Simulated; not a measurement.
# Lattice dynamics of TmB2 (P6/mmm), part 2 of 2

How does TmB2 (P6/mmm) vibrate, and is this structure a minimum?

DFT PBEsol, scalar-relativistic, plane waves, PAW.

So far. Step 6 (The orders compared): The start carried on is the ferromagnetic one. 1 of the orders tried did not finish, so a lower one may be missing. Step 8 (Relaxing to small forces for the phonons): The forces vanish by symmetry and the pressure is -0.004 GPa, within the tolerances set. The cell now holds 11.23 Å³/atom. The relaxed cell has a = 3.207, c = 3.785 Å (conventional setting).

In doubt: a part-filled 4f shell, where there is one, can sit in one of many states, so energies may not be the lowest and differences between runs may mislead; derivatives with an open 4f shell can jump between states, which bears on forces and vibrations.

## 9. Linear response at the zone centre

The zone centre comes first: it holds the modes that light can see, as far as symmetry allows. No field response is asked, since the mesh shows no gap.

Contents of input.yaml:

```yaml
crystal:
  lattice:
    - [3.2065218239, 0.0, 0.0]
    - [-1.6032609119, 2.7769293573, 0.0]
    - [0.0, 0.0, 3.7851884356]
  atoms:
    - { symbol: Tm, position: [0.0, 0.0, 0.0], spin: 1.68 }
    - { symbol: B, position: [0.3333333333, 0.6666666667, 0.5] }
    - { symbol: B, position: [0.6666666667, 0.3333333333, 0.5] }
kpoints:
  mp_grid: { grid: [15, 15, 12] }
hamiltonian:
  xc: pbesol
scf:
  occupations: { method: gaussian, width: 0.15 }
output:
  eigenvalues: true
  populations: true
magnetization:
  spin_polarized: true
phonons:
  method: dfpt
```

The run is started by

```console
$ dft run input.yaml --threads 4 --pin off --max-ram 14336MiB --backend cpu --events-out ev --progress --plain --runs-dir out
```

Numbers of over 12 decimals in the logs are rounded to 6 here.

Log:

```text
[...]
zone centre: on kpoints.mp_grid the ground state, and the responses unless they are solved on pairs of k-points, stand on 448 of the mesh's 2700 k-points, reduced under 4 symmetry operations, with k and −k counted as one. Each operation leaves every solved displacement unchanged or reverses it
[...]
Crystal: 3 atoms, lattice volume = 33.704 Å³
Basis set: ecut = 420 eV, 661 PW (Γ), exchange–correlation on 48×48×54 points (8 copies of the dense FFT grid, shifted against one another)
Bands: 20, of which v1, the nominal top of the filled ones, is band 15 counted from 1 (14 counted from 0)
Symmetry: 24 space group operations
[...]
k-points: 189 of 2700
[...]
Starting moments: Σ|m| = 1.68 μB on 1 of 3 sites
[...]
SCF 1 converged in 20 iterations: F = -13102.374288 eV  dr2 = 5.68e-9
[...]
Symmetry: 4 space group operations
k-points: 728 of 2700
[...]
SCF 2 converged in 6 iterations: F = -13102.374760 eV  dr2 = 2.93e-8
a single point of the input's cell can leave the moments in the input for a lower state (scf.lower_state_search): this run first made a single point of its cell. This run's own SCFs start from the density of the state that the single point found, with the moments in the input. The single point stayed on the moments in the input.
k-points: 448 of 2700 (irreducible under 4 space group operations, time reversal used)
Stability of the state it starts from, as read at its close in the collinear treatment: not read negative (Ritz values of 1 − χ₀K, real part plus size of imaginary part, from 0.17 to 0.33, by its mixing steps under the symmetry group of the SCF that read it); its run was given moments
[...]
SCF iter   1: F=—  HF=-13102.374288 eV  |F-HF|=—  |Δ(HF+E_count)|=         —  Δρ=7.33e-7 (↑2.52e-7 ↓7.33e-7)  dr2=2.13e-10  dr2_m=5.48e-11  M=1.530 μB ∫|m|=1.621 μB  β_m=0.65  ethr=2.33e-8  ⟨swp⟩=5.3  Hψ=167148  notcnv=0
eigensolver tolerance schedule: the retry pair's looser diagonalisation over-reported the residual by 31738.63 of it (diagonalisation noise at 0.31 of the residual, at the tolerance the schedule requests for it); recorded, not acted on — ethr = c·dr2/N_el stays at c = 1.0e-1
[...]
SCF iter   2: F=—  HF=-13102.374288 eV  |F-HF|=—  |Δ(HF+E_count)|=   1.07e-7  Δρ=7.34e-7 (↑4.01e-7 ↓7.34e-7)  dr2=6.40e-10  dr2_m=2.14e-11  M=1.530 μB ∫|m|=1.621 μB  β_m=0.30  ethr=1.00e-12  ⟨swp⟩=4.6  Hψ=59368  notcnv=0
[...]
SCF iter   9: F=-13102.374288 eV  HF=-13102.374288 eV  |F-HF|=3.64e-12  |Δ(HF+E_count)|=    0.00e0  Δρ=6.34e-8 (↑8.71e-9 ↓6.34e-8)  dr2=5.98e-13  dr2_m=3.11e-13  M=1.530 μB ∫|m|=1.621 μB  ethr=1.00e-12  ⟨swp⟩=5.8  Hψ=96846  notcnv=0
SCF 3 converged in 9 iterations: F = -13102.374288 eV  dr2 = 5.98e-13
DFPT response loops at Γ: preconditioner auto → Kerker (q_TF=auto, 2.661 Å⁻¹) (partly filled bands, converged f_vac=0.000); β = 1.00, the filter's whole step (`scf.mixing.beta` (0.30) is not read by the response loops under this deck's `scf.mixing.preconditioner`; to damp them name `kerker` or `kerker_dos`, under which they read `scf.mixing.beta`, and type it under 1.00, their step now; both keys bind the ground state too); Broyden in place of MSR1
SCF converged after 9 iterations
Magnetization: 1.5299 μB (15.2650 up, 13.7350 down)
Absolute magnetization: 1.6190 μB (∫|ρ↑−ρ↓|, with the PAW one-centre terms)
[...]
Per-site moments (μB) at R_I (Å): [(1.526967, 1.092087), (0.012979, 0.763656), (0.012979, 0.763656)]
Free energy (F): -13102.374288 eV
[...]
Internal energy: -13102.272261 eV  (E = F + TS)
E sigma→0 (E₀):  -13102.323275 eV
Entropy (-TS):   -0.102027 eV (-34.009 meV/atom)
Fermi energy:    14.796743 eV
[...]
--- Band table (eV; the first three rows and the last of 896) ---
  k-point 0 ↑: bands = [... 11 lower, 13.6916, 14.1150, 14.2369, 14.3120, 14.3120, 21.2189, 21.2189, 21.4300, ... 1 higher]
  k-point 1 ↑: bands = [... 11 lower, 13.4802, 13.6916, 14.3877, 14.3877, 15.0779, 20.7556, 20.7556, 21.0425, ... 1 higher]
  k-point 2 ↑: bands = [... 11 lower, 13.4921, 13.6916, 14.5932, 14.5932, 15.9922, 19.8603, 19.8603, 20.5768, ... 1 higher]
  k-point 447 ↓: bands = [... 11 lower, 14.4119, 14.6460, 14.7005, 14.8185, 15.0538, 21.1819, 22.1507, 22.8464, ... 1 higher]
--- Phonons (Γ-DFPT): 4 representative perturbations + reference, on 448 of 2700 k-points (Σ response iterations 14) ---
  k mesh reduced under 4 symmetry operations, with k and −k counted as one. Each operation leaves every solved displacement unchanged or reverses it
  ASR residual: 2.889e-4 → 0.000e0 eV/Å²; symmetrization residual: 1.450e-6 eV/Å²
  ASR residual per site (eV/Å²): 2.89e-4 1.47e-6 1.47e-6
  Γ frequencies (cm⁻¹): 0.00 0.00 0.00 297.10 297.10 359.09 583.63 625.43 625.43
  non-analytic LO–TO correction: not included (Born effective charges unavailable; polar crystals: no LO–TO splitting at Γ)
--- Löwdin populations: 3 sites ---
  site symbol       q [e]    m [muB]
     0     Tm     22.7911     1.4360
     1      B      3.0915     0.0445
     2      B      3.0915     0.0445
  spilling = 0.000893 (of n_electrons = 29.000000)
```

Elapsed: 4.6 min, on 4 threads of Arm Neoverse N1, shared host; peak memory 2.9 GiB; 17 min of CPU time.

Reading the cycles: dr2 is the Hartree energy of the density residual (eV), the measure of convergence; HF is the Harris–Foulkes estimate of the energy, which meets the free energy F at convergence.

Numbers from this step:

```
sum-rule residual before enforcement                    : 2.89e-4 eV/Å²
point group                                             : 6/mmm
highest optical mode at the zone centre (no LO-TO term) : 625.4 cm⁻¹
lowest optical zone-centre mode                         : 297.1 cm⁻¹
```

Patterns of degenerate modes are one choice out of their space. The modes at Γ (shares of kinetic energy by element, %):

```csv
mode,frequency (cm⁻¹),symmetry,Tm %,B %
1,0.0,acoustic,89,11
2,0.0,acoustic,89,11
3,0.0,acoustic,89,11
4,297.1,E1u,11,89
5,297.1,E1u,11,89
6,359.1,A2u,11,89
7,583.6,B1g,0,100
8,625.4,E2g,0,100
9,625.4,E2g,0,100
```

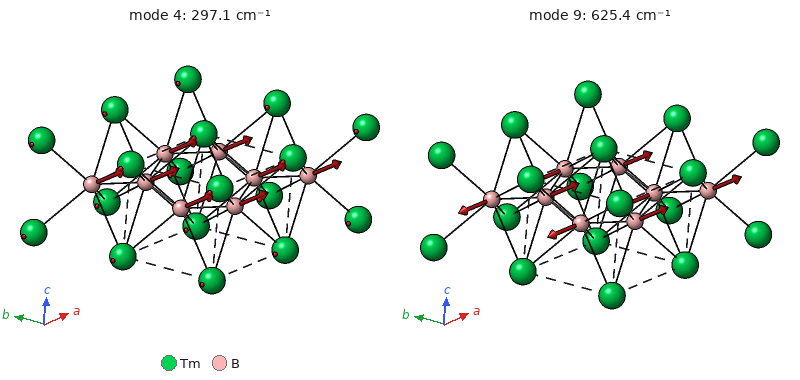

Displacement patterns of modes 4 and 9 at Γ; arrows are exaggerated. 2×2×1 cells are drawn. Some periodic images of atoms are drawn too.

Before it was imposed, the acoustic sum rule was missed by 2.9e-4 eV/Å². Small misses are needed for a sound result but don't prove that mesh and cutoff are converged. The lowest optical mode is real, 297 cm⁻¹.

## 10. Response at finite wavevector

Stability and thermal properties need the whole zone. Linear response on a 2×2×2 q mesh gives force constants as far as a supercell of that size would.

input.yaml, the sections that differ from step 9:

```yaml
kpoints:
  mp_grid: { grid: [16, 16, 12] }
phonons:
  method: dfpt
  qmesh: [2, 2, 2]
  temperatures: { t_max: 1000, t_step: 50 }
  qpath:
    path:
      - [[0.0, 0.0, 0.0], [0.5, 0.0, 0.0], [0.33333333, 0.33333333, 0.0], [0.0, 0.0, 0.0], [0.0, 0.0, 0.5], [0.5, 0.0, 0.5], [0.33333333, 0.33333333, 0.5], [0.0, 0.0, 0.5]]
      - [[0.5, 0.0, 0.5], [0.5, 0.0, 0.0]]
      - [[0.33333333, 0.33333333, 0.5], [0.33333333, 0.33333333, 0.0]]
    npoints: 10
# crystal, hamiltonian, scf, output, magnetization: as in step 9
```

Log:

```text
Warning: phonons: the dynamical matrix that this run interpolates holds no multipole term above the dipole-dipole one, and a site of this crystal is no centre of inversion, so its interpolated transverse optical and acoustic branches and sound speeds can stay off near Gamma, and the density of states and the thermodynamics with them. What a run solves at a wave vector of phonons.qpoints, Gamma apart, where the deck admits one, is free of this, and under fd what a larger phonons.supercell samples
[...]
Crystal: 3 atoms, lattice volume = 33.704 Å³
Basis set: ecut = 420 eV, 661 PW (Γ), exchange–correlation on 48×48×54 points (8 copies of the dense FFT grid, shifted against one another)
Bands: 20, of which v1, the nominal top of the filled ones, is band 15 counted from 1 (14 counted from 0)
Symmetry: 24 space group operations
[...]
k-points: 210 of 3072
[...]
Starting moments: Σ|m| = 1.68 μB on 1 of 3 sites
[...]
SCF 1 converged in 20 iterations: F = -13102.374278 eV  dr2 = 5.41e-10
[...]
Symmetry: 4 space group operations
k-points: 826 of 3072
[...]
SCF 2 converged in 6 iterations: F = -13102.374742 eV  dr2 = 1.34e-8
[...]
SCF iter  10: F=-13102.374278 eV  HF=-13102.374278 eV  |F-HF|=3.64e-12  |Δ(HF+E_count)|=  3.64e-12  Δρ=3.04e-8 (↑3.73e-9 ↓3.04e-8)  dr2=1.68e-13  dr2_m=7.53e-14  M=1.530 μB ∫|m|=1.620 μB  ethr=1.00e-12  ⟨swp⟩=5.4  Hψ=41480  notcnv=0
SCF 3 converged in 10 iterations: F = -13102.374278 eV  dr2 = 1.68e-13
[...]
SCF iter   3: F=-13102.374278 eV  HF=-13102.374278 eV  |F-HF|=2.00e-11  |Δ(HF+E_count)|=  2.55e-11  Δρ=1.94e-7 (↑6.63e-8 ↓1.94e-7)  dr2=8.86e-12  dr2_m=1.65e-12  M=1.530 μB ∫|m|=1.620 μB  ethr=1.00e-12  ⟨swp⟩=5.0  Hψ=35773  notcnv=0
SCF 4 converged in 3 iterations: F = -13102.374278 eV  dr2 = 8.86e-12
phonons: the bands overlap, so this run is a metal and interpolates without the dipole-dipole term. If the crystal is really an insulator or semiconductor, its LO-TO splitting is missing
NSCF: frozen V_eff on 210 k-points
[...]
DFPT response loops at q = (0, 0, 0) (fractional): preconditioner auto → Kerker (q_TF=auto, 2.661 Å⁻¹) (partly filled bands, converged f_vac=0.000); β = 1.00, the filter's whole step (`scf.mixing.beta` (0.30) is not read by the response loops under this deck's `scf.mixing.preconditioner`; to damp them name `kerker` or `kerker_dos`, under which they read `scf.mixing.beta`, and type it under 1.00, their step now; both keys bind the ground state too); Broyden in place of MSR1
[...]
SCF converged after 10 iterations
Magnetization: 1.5302 μB (15.2651 up, 13.7349 down)
Absolute magnetization: 1.6182 μB (∫|ρ↑−ρ↓|, with the PAW one-centre terms)
[...]
Per-site moments (μB) at R_I (Å): [(1.527113, 1.092087), (0.012912, 0.763656), (0.012912, 0.763656)]
Free energy (F): -13102.374278 eV
[...]
Internal energy: -13102.272521 eV  (E = F + TS)
E sigma→0 (E₀):  -13102.323400 eV
Entropy (-TS):   -0.101757 eV (-33.919 meV/atom)
Fermi energy:    14.796753 eV
[...]
--- Band table (eV; the first three rows and the last of 420) ---
  k-point 0 ↑: bands = [... 11 lower, 13.6916, 14.1148, 14.2370, 14.3120, 14.3120, 21.2190, 21.2190, 21.4297, ... 1 higher]
  k-point 1 ↑: bands = [... 11 lower, 13.4803, 13.6916, 14.3877, 14.3877, 15.0778, 20.7555, 20.7555, 21.0425, ... 1 higher]
  k-point 2 ↑: bands = [... 11 lower, 13.4922, 13.6916, 14.5931, 14.5931, 15.9921, 19.8602, 19.8602, 20.5769, ... 1 higher]
  k-point 209 ↓: bands = [... 11 lower, 14.3850, 14.6812, 14.6826, 14.8151, 14.8237, 21.5412, 23.3508, 23.7875, ... 1 higher]
--- Phonons (Γ-DFPT): 4 representative perturbations + reference (Σ response iterations 14) ---
  ASR residual: 2.639e-5 → 0.000e0 eV/Å²; symmetrization residual: 1.584e-6 eV/Å²
  ASR residual per site (eV/Å²): 2.64e-5 1.61e-6 1.61e-6
  Γ frequencies (cm⁻¹): 0.00 0.00 0.00 296.55 296.55 359.18 585.56 620.38 620.38
--- Phonons (arbitrary-q DFPT): 4 irreducible q on the 2×2×2 mesh ---
  q = [0.0000, 0.0000, 0.0000] (star 1, of the zone-centre solve; hermiticity 3.44e-7, symmetrization 5.39e-11): -0.00 0.00 0.00 296.55 296.55 359.18 585.56 620.38 620.38
  q = [0.0000, 0.0000, -0.5000] (star 1, 4 solved perturbations in 1442 linear systems a pass and spin channel, the states on 511 of 3072 k-point pairs; hermiticity 3.09e-8, symmetrization 1.55e-8): 119.43 119.43 154.80 270.19 270.19 392.39 546.08 589.19 589.19
  q = [0.0000, -0.5000, 0.0000] (star 3, 6 solved perturbations on 511 of 3072 k-point pairs; hermiticity 1.40e-8, symmetrization 3.35e-10): 115.75 127.68 163.05 409.66 445.84 523.56 594.15 598.58 664.16
[...]
sum rule: each row above includes the acoustic sum rule's correction from the zone centre's row sums; it moved no ω² by more than (0.21 cm⁻¹)²
  mesh force constants: q→R imaginary residual 1.86e-17; ASR residual 2.639e-5 → 0.000e0 eV/Å²; symmetrization residual 1.066e-14 eV/Å²
  interpolated dispersion: 93 rows × 9 modes
  density of states and harmonic sums: on the 22×22×16 q-mesh, interpolated from the force constants of a 2×2×2 supercell (no non-analytic term)
  largest difference from the sums on the solved wave vectors: F 6.66e-2 eV, S 9.89e-5 and C_V 3.23e-5 eV/K
  zero-point energy: 0.215759 eV/cell   skipped modes (ω ≤ 0): 3   left out of the sums: 4.30e-5 of the cell's modes: C_V's classical limit lies that fraction below 3 k_B per atom; for a crystal, a wire or a layer, F and S can be off by more, and a phonons.interpolated_qmesh denser along its periods is the remedy for the sampling
--- Löwdin populations: 3 sites ---
  site symbol       q [e]    m [muB]
     0     Tm     22.7910     1.4363
     1      B      3.0916     0.0445
     2      B      3.0916     0.0445
  spilling = 0.000893 (of n_electrons = 29.000000)
```

It took 14 min on 4 threads; peak memory 3.2 GiB; 55 min of CPU time.

This step gave:

| Item | Value |
| --- | --- |
| absolute magnetization | 1.618 μB |
| site moments | 1.527, 0.01291, 0.01291 μB |
| sum-rule residual before enforcement | 2.64e-5 eV/Å² |
| lowest frequency on the path | 0 cm⁻¹ |
| highest frequency on the path or at a solved wavevector | 668.3 cm⁻¹ |
| mean frequency | 386.7 cm⁻¹ |
| highest optical mode at the zone centre (no LO-TO term) | 620.4 cm⁻¹ |
| lowest optical zone-centre mode | 296.6 cm⁻¹ |
| lowest mode on the q mesh (acoustic modes at Γ apart) | 115.8 cm⁻¹ |
| edges of the widest gap between branches, on path and mesh | 163.1, 270.2 cm⁻¹ |

Frequencies (cm⁻¹) solved at each irreducible wavevector; negative means imaginary. Frequencies by wavevector, by row:

```csv
q in reciprocal lattice units,star,mode 1,mode 2,mode 3,mode 4,mode 5,mode 6,mode 7,mode 8,mode 9
0 0 0,1,0,0,0,296.6,296.6,359.2,585.6,620.4,620.4
0 0 -0.5,1,119.4,119.4,154.8,270.2,270.2,392.4,546.1,589.2,589.2
0 -0.5 0,3,115.8,127.7,163.1,409.7,445.8,523.6,594.1,598.6,664.2
0 -0.5 -0.5,3,119.3,119.9,142.9,422.5,452.2,508.4,580.2,592.5,653.6
```

Interpolated from a 2×2×2 q mesh, rough between the solved points. The phonon branches at the labelled points (cm⁻¹):

```csv
point,branch 1,branch 2,branch 3,branch 4,branch 5,branch 6,branch 7,branch 8,branch 9
Γ,0,0,0,296,296,359,586,620,620
M,116,128,163,410,446,524,594,599,664
K,129,146,146,469,469,569,593,593,613
Γ,0,0,0,296,296,359,586,620,620
A,119,119,155,270,270,392,546,589,589
L,119,120,143,422,452,508,580,592,654
H,115,137,137,465,465,569,586,586,606
A,119,119,155,270,270,392,546,589,589
jump to L,119,120,143,422,452,508,580,592,654
M,116,128,163,410,446,524,594,599,664
jump to H,115,137,137,465,465,569,586,586,606
K,129,146,146,469,469,569,593,593,613
```

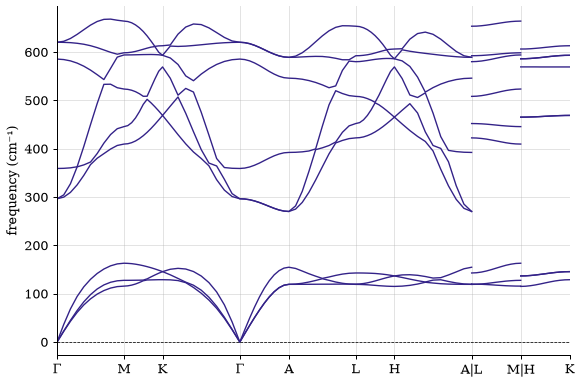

Phonon branches along the path.

The phonon density of states has structure finer than the step of the table below, so its rows give means over 50 cm⁻¹, whole bins alone (the curve runs from 5 to 665 cm⁻¹). Peaks (cm⁻¹: height): 125.0: 0.0842, 415.0: 0.0252, 515.0: 0.0252, 595.0: 0.0469, 655.0: 0.0286.

Tetrahedra on a 22×22×16 mesh, mean over bins of 10 cm-1. Interpolated from a 2×2×2 q mesh, rough between the solved points. Table of phonon density of states by wavenumber; means over each step:

```csv
wavenumber (cm⁻¹),phonon density of states (1/cm⁻¹/cell)
50,0.00171
100,0.0299
150,0.0283
200,0
250,5.1e-5
300,0.00269
350,0.00610
400,0.0198
450,0.0130
500,0.0160
550,0.0163
600,0.0295
```

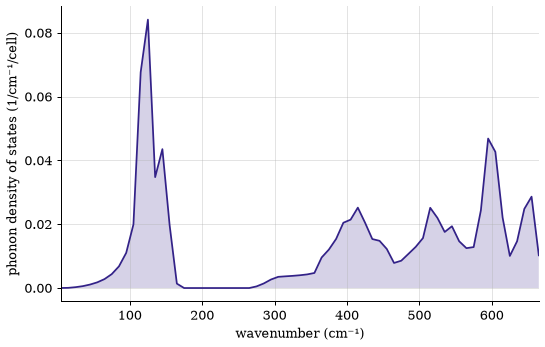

Phonon density of states against wavenumber.

The partial phonon density of states has structure finer than the step of the table below, so its rows give means over 50 cm⁻¹, whole bins alone (the curve runs from -10 to 699 cm⁻¹). Peaks (cm⁻¹: height): B 417.8: 0.0252, 520.3: 0.0225, 596.1: 0.0442, 654.0: 0.0268; Tm 119.2: 0.0869.

Phonopy on the run's constants, 21x21x15 mesh, Gaussian sigma 5.1 cm-1. Interpolated from a 2×2×2 q mesh, rough between the solved points. Partial phonon density of states against wavenumber; means over each step; values in 1/cm⁻¹/cell:

```csv
wavenumber (cm⁻¹),B,Tm
50,1.4e-4,0.00162
100,5.9e-4,0.0296
150,3.7e-4,0.0276
200,0,4.2e-6
250,6.5e-5,4.2e-7
300,0.00260,1.3e-4
350,0.00599,2.3e-4
400,0.0193,4.3e-4
450,0.0125,1.2e-4
500,0.0158,5.1e-5
550,0.0164,3.7e-5
600,0.0294,9.5e-5
650,0.0166,2.1e-5
```

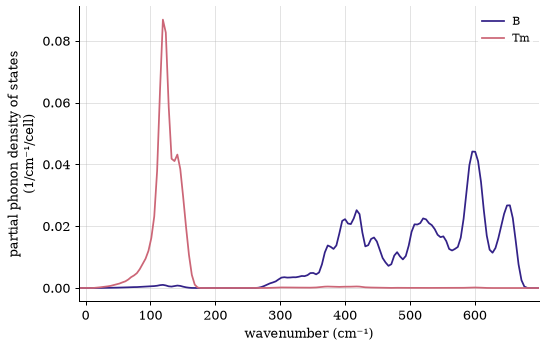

Partial phonon density of states, plotted against wavenumber.

Symmetry leaves 4 wavevectors to solve. The lowest mode among them, the acoustic zeros apart, lies at q = (0, -0.5, 0) and is real, 116 cm⁻¹.

## 11. What came out

```yaml
space_group_after_relaxation_within_0p01_a: P6/mmm
volume_per_atom: 11.2 Å³
electronic_character: no gap on this mesh
highest_optical_mode_at_the_zone_centre_no_lo_to_term: 625 cm⁻¹
lowest_optical_zone_centre_mode: 297 cm⁻¹
lowest_mode_on_the_q_mesh_acoustic_modes_at_gamma_apart: 116 cm⁻¹
highest_frequency_on_the_path_or_at_a_solved_wavevector: 668 cm⁻¹
imaginary_modes_on_the_2x2x2_q_mesh: none
net_magnetic_moment_of_the_cell_as_run: 1.53 μB
```

In words: The structure is a minimum as far as tested: no mode is imaginary at the 4 irreducible wavevectors of the 2×2×2 mesh, and the softest away from the acoustic zeros lies at 116 cm⁻¹. The optical modes at Γ span 297 to 625 cm⁻¹. The highest mode in this list at Γ, 625.4 cm⁻¹, is mostly motion of B (100 % of the kinetic energy). On the path and the mesh, the widest gap between branches runs from 163 to 270 cm⁻¹. The q mesh stands for a supercell only 6.4 Å across, so branches between the solved wavevectors are rough. The magnetic start carried on was not the lowest tried: another (antiferromagnetic, q = (0, 0, 0.5)) ended 0.8 meV/atom lower in single points. The magnetic state is the one that the run reached from its starting moments; a lower one was not ruled out. With no gap, or one that is small against the smearing, the frequencies hang on the k mesh and the smearing, most of all near Kohn anomalies. The 4f shell is treated without a U, so valence and screening may be off. Spin-orbit coupling is left out, which can matter for the heavy elements here. These are harmonic frequencies at zero temperature: anharmonic shifts, linewidths and thermal expansion are left out.

[Logs are printed without paths, hosts, clocks, repeated set-up lines and the standing remarks that a program may print on its own settings, such as how far it seeks lower states.]

[Hosts, paths, dates, database ids (printed as entryN), source tags and the programs' standing remarks are cut or masked in the printed files.]
